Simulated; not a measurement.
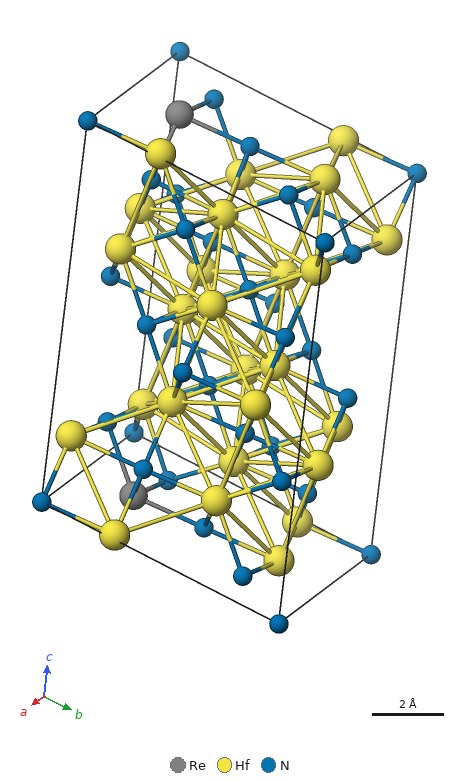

The structure as given in the input (ball-and-stick view of the cell of the calculation, seen slightly off an axis).

# Hf$_{23}$ReN$_{24}$: single-point calculation (part 1 of 2)

The run: single-point calculation of Hf$_{23}$ReN$_{24}$ (defect cell, 48 atoms in the cell). Method and program: DFT PBE, scalar-relativistic, plane waves, PAW, spin-polarised.

The structure derives from a Materials Project entry.

**Log**
```
Warning: the band count 385 (scf.n_extra_bands) hosts the net moment |M| = 0.1400 μB (N_el = 733) but caps the reachable moment at 2·n_bands − N_el = 37.0000 μB, below the 440 bands that the automatic rule leaves for it — a moment growing past the seed, or the majority channel's smearing tail, pins there with fewer empty majority states than that count leaves; raise or omit scf.n_extra_bands unless the cap is intended
Warning: checkpoint.read: spin seed differs: saved a0bf9c02ad52…, current f42895ef06ab…; the loaded state replaces the seed-built initial guess (but the starting_ns of a DFT+U solve that opens without the state's occupation matrices), so the run may converge into the producing seed's basin, or, where the symmetry group that follows from this deck's starting moments and starting_ns does not hold the saved magnetisation, lose that magnetisation at its first build. Where atoms have moved since the state was saved, this difference can also decide whether moments are moved with them. A self-consistent run of this deck without the state starts from its starting moments and, under a DFT+U term, its starting_ns
scf.n_extra_bands = 18 over 367 filled bands (N_el = 733.0): the run solves 385 bands
Engine: dft, aarch64-unknown-linux-gnu
Pseudopotentials: kind: paw
Pseudopotential: Re, paw, valence charge 15, recommended cutoff 420 eV (normal), Re.paw
Pseudopotential: Hf, paw, valence charge 26, recommended cutoff 420 eV (normal), Hf.paw
Pseudopotential: N, paw, valence charge 5, recommended cutoff 420 eV (normal), N.paw
Functional definition: PBE
  parameter kappa = 0.804
  parameter beta = 0.06672455060314922
  exchange = pbe_x(kappa = kappa, mu = beta*pi^2/3)
  correlation = pbe_c(beta = beta)
Crystal: 48 atoms, lattice volume = 552.872 Å³
Basis set: ecut = 420 eV, 10751 PW (Γ), exchange–correlation on 108×108×150 points (8 copies of the dense FFT grid, shifted against one another)
Bands: 385, of which v1, the nominal top of the filled ones, is band 367 counted from 1 (366 counted from 0)
Symmetry: 1 space group operations
Space group: P1 (ITA 1), of the structure as read, at distance tolerance 8.2e-5 Å
Magnetic group: BNS 1.1 (UNI 1), of the structure as read, at distance tolerance 8.2e-5 Å
k-points: 8
Non-local potential: Re, projectors of the file, l = 0: 3, l = 1: 2, l = 2: 2, l = 3: 1
Non-local potential: Hf, projectors of the file, l = 0: 3, l = 1: 2, l = 2: 2, l = 3: 3
Non-local potential: N, projectors of the file, l = 0: 2, l = 1: 2, l = 2: 1
PAW form: soft (Blöchl's): semilocal exchange-correlation on the pseudo side does not see the compensation charge
PAW one-centre angular grid: Re, 590 points (default); XC on 64 Gauss nodes
PAW one-centre angular grid: Hf, 590 points (default); XC on 64 Gauss nodes
PAW one-centre angular grid: N, 110 points (default); XC on 64 Gauss nodes
Initial density: read from a saved state, or passed on in memory by an earlier SCF of this step, an earlier step, the calling program or the single point that the run made first
Stability of the state it starts from, as read at its close in the collinear treatment: not read negative (Ritz values of 1 − χ₀K, real part plus size of imaginary part, from 0.26 to 0.37, by its mixing steps under no symmetry); its run was given moments
Starting moments: Σ|m| = 0.14 μB on 7 of 48 sites; this step starts from the density that it was given
Initial wavefunctions: pseudopotential atomic-orbital guess
Functional: x = pbe(κ = 0.804, μ = 0.2195149727645171), c = pbe(β = 0.06672455060314922)
iter 1 solved again at ethr=5.37e-8 eV; its pass at ethr=3.10e-3 eV (dr2=3.94e-4 eV) is discarded
SCF iter   1: F=—  HF=-381749.401827 eV  |F-HF|=—  |Δ(HF+E_count)|=         —  Δρ=4.14e-7 (↑3.84e-7 ↓4.14e-7)  dr2=6.07e-9  dr2_m=1.49e-10  M=-0.350 μB ∫|m|=0.451 μB  β_m=0.30  ethr=5.37e-8  ⟨swp⟩=4.0  Hψ=43008  notcnv=0
eigensolver tolerance schedule: the retry pair's looser diagonalisation over-reported the residual by 64832.21 of it (diagonalisation noise at an unbounded share of the residual, at the tolerance the schedule requests for it); recorded, not acted on — ethr = c·dr2/N_el stays at c = 1.0e-1
preconditioner: auto → Kerker (q_TF=auto, 2.860 Å⁻¹)  [metal: Δε(μ)=0.024 eV  Ē_g=15.683 eV  σ=0.050 eV  W_gap=0.26  n_scr=204 (ndim 8)  ℏωp=41.2 eV  f_vac=0.000  D(μ)=15.40/eV (n_scr^D=102)]
spin=Collinear: Kerker preconditioning applied to the charge; magnetization (m = ρ↑ − ρ↓) channel mixes plain (no charge-response kernel on spin).
SCF iter   2: F=—  HF=-381749.402808 eV  |F-HF|=—  |Δ(HF+E_count)|=   9.81e-4  Δρ=3.13e-7 (↑2.54e-7 ↓3.13e-7)  dr2=2.87e-9  dr2_m=7.45e-11  M=-0.350 μB ∫|m|=0.451 μB  β_m=0.47  ethr=1.00e-12  ⟨swp⟩=12.1  Hψ=36391  notcnv=0
SCF iter   3: F=-381749.402808 eV  HF=-381749.402808 eV  |F-HF|=8.15e-10  |Δ(HF+E_count)|=  1.75e-10  Δρ=1.73e-7 (↑1.71e-7 ↓1.73e-7)  dr2=1.05e-9  dr2_m=3.18e-11  M=-0.350 μB ∫|m|=0.451 μB  ethr=1.00e-12  ⟨swp⟩=1.1  Hψ=12629  notcnv=0
SCF 1 converged in 3 iterations: F = -381749.402808 eV  dr2 = 1.05e-9
  greatest PAW one-centre occupation: 1.000 electrons in one spin orbital (limit 2), on the Re atom at site 0 (counted from 0), in its partial waves of l = 0
NSCF: frozen V_eff on 8 k-points
SCF converged after 3 iterations
Magnetization: -0.3501 μB (366.3249 up, 366.6751 down)
Absolute magnetization: 0.4548 μB (∫|ρ↑−ρ↓|, with the PAW one-centre terms)
Spin contamination: 0.0489 ħ² per cell (⟨S²⟩ above its minimum at these occupations)
Per-site moments (μB) at R_I (Å): [(-0.05904775607093706, 0.9023109096692515), (0.0034314669169774274, 0.9344793834029296), (0.0009824355732713655, 0.9264570122220616), (0.00058420967662668, 0.928488822007722), (0.00022591452387743993, 0.9314007303274621), (0.0003418847016852356, 0.9264187097180371), (2.3089831404000535e-5, 0.9290139710354977), (2.3813165997897188e-5, 0.9290686029290911), (0.000225732808558698, 0.9314140953996686), (0.0003427668145570373, 0.9263713001355555), (0.0005925519844111901, 0.9286646151300425), (0.000983844361112543, 0.9265998351046756), (-0.015964228163203382, 0.9259603328573631), (-0.015922383970666067, 0.9258475628193635), (-0.014201727706155635, 0.9286258083384229), (-0.014190071921565833, 0.928616347024082), (-0.0003615795578823609, 0.9289686092416394), (-0.000359867318980635, 0.9290454685696881), (0.00028621568243089547, 0.9298358981918627), (0.0002854075149886318, 0.9298586060993302), (-0.0003618883975890362, 0.9288265660081693), (-0.0003612165591899609, 0.92894253006715), (-0.014180238148862063, 0.9284617733381212), (-0.014181599587756428, 0.9284088909663796), (-0.0035647702447007415, 0.9285427888309843), (-0.0018928477343393788, 0.9027811735587671), (-0.0034976611832131335, 0.9275071498769221), (-9.725241860144812e-6, 0.9114603543385005), (0.0001117703152150036, 0.9265580943184861), (-0.0026137133903401037, 0.9286258083384229), (0.0005462945823446053, 0.9290686029290911), (0.0005466084062678366, 0.9290238698471036), (0.00011481586963443378, 0.9265726379705493), (-0.0026176310518689285, 0.9284088909663796), (-1.3363995279571428e-5, 0.9118959940620779), (-0.0035065516663680685, 0.927646527425395), (-0.0019008421893792315, 0.9023109096692515), (-0.0035796158304590513, 0.9284057831206679), (-1.7197726429862252e-5, 0.9112962860879558), (-0.0034875404156006562, 0.9276926623038177), (-0.0026117946211971802, 0.928616347024082), (0.00010642623333638232, 0.9264187097180371), (0.0005482550815550719, 0.9290139710354977), (0.0005467695206808683, 0.9290755196824834), (-0.0026149931245952763, 0.9284617733381212), (0.00010572395855190787, 0.9263713001355555), (-0.0034968504133739203, 0.9276628290927469), (-1.6720246828617345e-5, 0.9116489340049369)]
Free energy (F): -381749.402808 eV
Harris-Foulkes:  -381749.402808 eV  (|F-HF|=8.15e-10)
Internal energy: -381749.383563 eV  (E = F + TS)
E sigma→0 (E₀):  -381749.393185 eV
Entropy (-TS):   -0.019245 eV (-0.401 meV/atom)
Fermi energy:    23.231883 eV
--- Per-component energies (eV) ---
  E_band       = 4022.832309
  E_kinetic    = 13478.010279
  E_local      = -110520.753928  (includes V_loc(G=0)·N_el)
  E_nonlocal   = -27468.355234
  E_hartree    = 52354.161377
  E_xc         = -8782.228948
  E_vxc        = -8312.314444  (∫ρ·V_xc dr)
  E_paw        = -171046.211969  (= ΣΔE_a)
  E_vpaw       = 32137.917798  (= ΣTr[D̂ρ^β])
  E_aug_tail   = 0.002240  (compensation charges beyond the density's cutoff)
  E_ewald      = -129764.007380
  E_smearing   = -0.019245  (= −TS)
  E_closure    = -0.000000  (closes the sum)
  Σ components = -381749.402808   (vs F -381749.402808, Δ=0.00e0)
--- Forces (eV/Å), atoms counted from 1 ---
  atom   1  Re    -0.00918341     0.00621451     0.00613756
  atom   2  Hf    -0.00314378    -0.00656477     0.00012783
  atom   3  Hf     0.00731731    -0.00713331     0.00612357
  atom   4  Hf    -0.00694135    -0.00336322    -0.00085212
  atom   5  Hf    -0.00672858     0.00024532     0.00370520
  atom   6  Hf    -0.01551842    -0.00295805     0.00083964
  atom   7  Hf    -0.00491709    -0.01408325    -0.00030646
  atom   8  Hf     0.00084717    -0.00598489     0.00056713
  atom   9  Hf    -0.00787259     0.00165221     0.00197710
  atom  10  Hf    -0.01099334     0.00024922     0.00459946
  atom  11  Hf    -0.00427060    -0.00453853     0.00161894
  atom  12  Hf     0.00556412    -0.00643543     0.00279933
  atom  13  Hf     0.00159653    -0.00448547     0.00164441
  atom  14  Hf     0.00227944    -0.00489157    -0.00288335
  atom  15  Hf     0.01008617     0.00734098    -0.00008313
  atom  16  Hf     0.01312207     0.00536024     0.00252606
  atom  17  Hf     0.00367651    -0.00185870     0.00300541
  atom  18  Hf     0.00340263    -0.00022333    -0.00302749
  atom  19  Hf    -0.00091986    -0.00619196    -0.00025255
  atom  20  Hf    -0.00308046    -0.00701265    -0.00001919
  atom  21  Hf     0.01425305    -0.00827539     0.00224309
  atom  22  Hf     0.00909943    -0.00957704    -0.00132342
  atom  23  Hf     0.00332544    -0.00767119     0.00150836
  atom  24  Hf     0.00070051    -0.00387014    -0.00004151
  atom  25  N     -0.01142241     0.01237414    -0.00171773
  atom  26  N      0.00086439     0.00743005     0.00252492
  atom  27  N      0.00359762    -0.01459266     0.00151890
  atom  28  N     -0.00113836     0.00361430    -0.00586106
  atom  29  N     -0.00968972     0.00122283    -0.00216219
  atom  30  N     -0.00301827    -0.00150626     0.00048030
  atom  31  N      0.00073015    -0.00019970    -0.00111843
  atom  32  N      0.00221722     0.00098991    -0.00151913
  atom  33  N     -0.00503233     0.00717822    -0.00055379
  atom  34  N      0.00112365     0.00620846    -0.00025263
  atom  35  N      0.00640359     0.00947405    -0.00907036
  atom  36  N      0.01183661     0.01102097     0.00161250
  atom  37  N      0.01423808    -0.00097772    -0.00587945
  atom  38  N     -0.01629445     0.01300297    -0.00058695
  atom  39  N      0.00758917     0.00659977    -0.00317836
  atom  40  N     -0.00516592    -0.01187530    -0.00774460
  atom  41  N     -0.00394917     0.00435012    -0.00251767
  atom  42  N     -0.00606861    -0.00339182     0.00364105
  atom  43  N      0.00173556     0.00032462     0.00111945
  atom  44  N      0.00255317     0.00239736     0.00319443
  atom  45  N     -0.00572730     0.00481104    -0.00026786
  atom  46  N     -0.00032937     0.00951858    -0.00128627
  atom  47  N      0.01265590     0.01313370    -0.00419344
  atom  48  N      0.00059002     0.00294937     0.00318337
  max |Σ_I F_I| component: 1.14e-6 eV/Å
--- Band table (eV; the first three rows and the last of 16) ---
  k-point 0 ↑: bands = ["-58.1840", "-39.0680", "-39.0466", "-39.0341", "-39.0309", "-39.0283", "-39.0267", "-39.0247", "-39.0213", "-39.0177", ... 175 levels left out ..., "11.0661", "11.0669", "11.0682", "11.0682", "11.0698", "11.0702", "11.0709", "11.0715", "11.0718", "11.0728", "11.0728", "11.0745", "11.0747", "11.0755", "11.0757", "11.0768", "11.0770", "11.0775", "11.0787", "11.0799", "11.0805", "11.0833", "11.0841", "11.0843", "11.0843", "11.0846", "11.0867", "11.0868", "11.0870",
      "11.0900", "11.0905", "11.0910", "11.0912", "11.0914", "11.0952", "11.0958", "11.0960", "11.0965", "11.0972", "11.0997", "11.1003", "11.1005", "11.1009", "11.1023", "11.1043", "11.1047", "11.1052", "11.1090", "11.1109", "11.1125", "11.1128", "11.1150", "11.1167", "11.1235", "11.1239", "11.1245", "11.1263", "11.1273", "11.1275", "11.1297", "11.1303", "11.1314", "11.1316", "11.1317", "11.1334", "11.1365", "11.1371", "11.1376", "11.1379",
      "11.1381", "11.1389", "11.1402", "11.1429", "11.1433", "11.1444", "11.1451", "11.1454", "11.1478", "11.1541", "11.1542", "11.1562", "11.1569", "11.1581", "11.1617", "11.1627", "11.1650", "11.1657", "11.1680", "11.1783", "11.1825", "11.1825", "11.1840", "11.1874", "11.1985", "11.2242", "11.2264", "14.6156", "15.0454", "16.1028", "16.1465", "16.3056", "16.4011", "16.6263", "16.6276", "16.6603", "16.6707", "16.8763", "16.9784", "16.9950",
      "17.0160", "17.1171", "17.1634", "17.1888", "17.2267", "17.2634", "17.2711", "17.2809", "17.2860", "17.3119", "17.3181", "17.3217", "17.3544", "17.3598", "17.4407", "17.4517", "17.4547", "17.6040", "17.6476", "17.7070", "17.7680", "17.7775", "17.8315", "17.8978", "17.9001", "17.9365", "17.9476", "17.9820", "17.9922", "18.0210", "18.0508", "18.0564", "18.3657", "18.4586", "18.4675", "18.4797", "18.6995", "18.7432", "18.7517", "18.7824",
      "18.8459", "18.8843", "18.8909", "18.9063", "18.9150", "18.9346", "18.9461", "18.9741", "19.2199", "19.2452", "19.6661", "19.7271", "19.9402", "19.9455", "20.0013", "20.3569", "20.6879", "20.7111", "20.8027", "21.0553", "21.0962", "21.5391", "21.8557", "22.1671", "22.3424", "22.7848", "22.7921", "22.9154", "22.9175", "22.9315", "22.9465", "22.9616", "22.9642", "23.0452", "23.0977", "23.2773", "23.2922", "23.3844", "23.4090", "23.8358",
      "23.8778", "24.0919", "24.3160", "24.3601", "24.4504", "24.5625", "25.0126", "25.4260", "25.5255", "25.5497", "25.5870"]
```

Time and hardware: the run behind this (48 atoms in its input, 3 SCF iterations) took 7.3 min of wall time on 8 threads of Arm Neoverse N1, with a peak memory of 12 GiB. Command: `dft run input.yaml --threads 8 --pin off --max-ram 16384MiB --backend cpu --events-out ev --progress --plain --runs-dir out`. The machine was shared with other jobs. The program was a development build.
